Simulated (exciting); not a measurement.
Consider BeF2, space group P6_222.

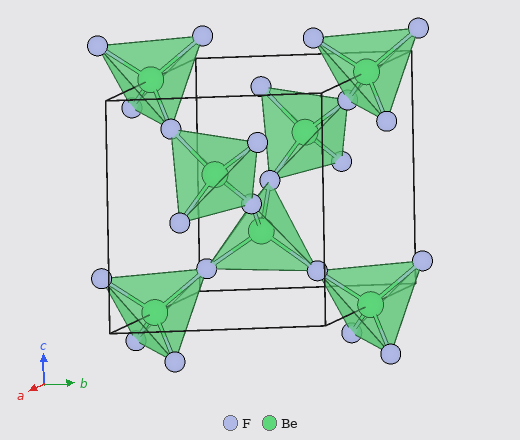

The structure (fluorine light blue, beryllium green). Some periodic images of atoms are drawn too.

```xyz
9
Lattice="4.9000 0.0000 0.0000 -2.4500 4.2435 0.0000 0.0000 0.0000 5.3800" Properties=species:S:1:pos:R:3 pbc="T T T"
F     1.5509    0.8954    0.8967
F    -0.8992    3.3481    4.4833
F     2.4500    2.4528    2.6900
F     0.8991    3.3481    0.8967
F     3.3492    0.8954    4.4833
F     0.0000    1.7908    2.6900
Be   -1.2250    2.1218    3.5867
Be    1.2250    2.1218    1.7933
Be    2.4500    0.0000    0.0000
```

Absorber: atom 7, with 4 F at 1.55 Å (tetrahedral, site symmetry 222). Method: exciting, all-electron LAPW+lo, LDA, exchange and screened direct term (singlet BSE), 3×3×3 shifted k points, 38 conduction bands, |G+q| up to 3 bohr⁻¹, full RPA screening with nempty = 70, Lorentzian half width 0.45 eV.

Q: What does the Be K spectrum look like, and is there a bound core exciton?

Bound core exciton? Yes on this mesh: the first bright state (over 5 % of the brightest) lies at -1.45 eV from the Kohn–Sham onset and at -1.80 eV from the lowest bare transition of its own mesh; weaker or dark states reach down to -2.42 eV. Maxima (height): -1.4 eV (1.00).

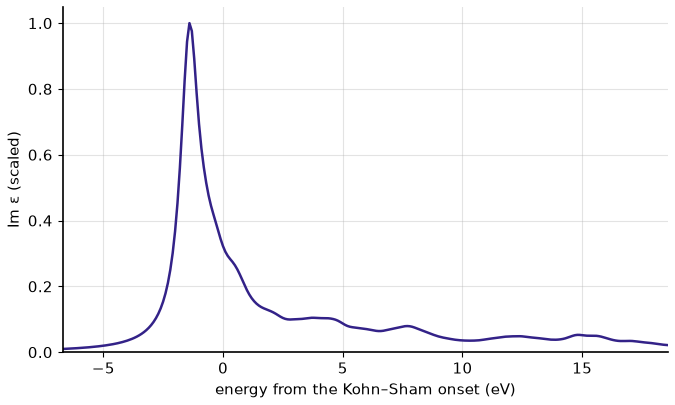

Energy from the Kohn–Sham onset, core level to the lowest empty state found on the meshes used; Im ε in relative units.

A mesh of 27 points doesn't converge binding energies, and fine structure above the first lines is partly noise of the mesh. Exchange and the short-range direct term aren't converged in the kernel cutoff. The zero comes from the unshifted 3×3×3 ground-state mesh; it is exact only where the band minimum lies on that mesh. The Kohn–Sham onset, 102 eV, is no photon energy (tabulated edge of the element: 111.5 eV): the scale needs a rigid shift. Bands and screening come from semilocal DFT, whose small gap overscreens. Vibrations and energy-dependent lifetimes are left out. The structure is a published determination, not relaxed.

What the underlying runs cost (exciting, LDA, LAPW, BeF2, 9 atoms, k-mesh 3×3×3), all on 2 MPI ranks of Arm Neoverse V1, shared host:

| run | empty bands | wall time |
| --- | --- | --- |
| SCF | – | 2.6 min |
| core-level BSE | 38 | 26 min |

Each time is that of one step. Some steps read the files of earlier runs, which need not all be listed here.

[Banner, clock and machine lines of the logs are left out without a mark of their own.]

[Logs are printed without paths, hosts, clocks, repeated set-up lines and the standing remarks that a program may print on its own settings, such as how far it seeks lower states.]

[Hosts, paths, dates, database ids (printed as entryN), source tags and the programs' standing remarks are cut or masked in the printed files.]
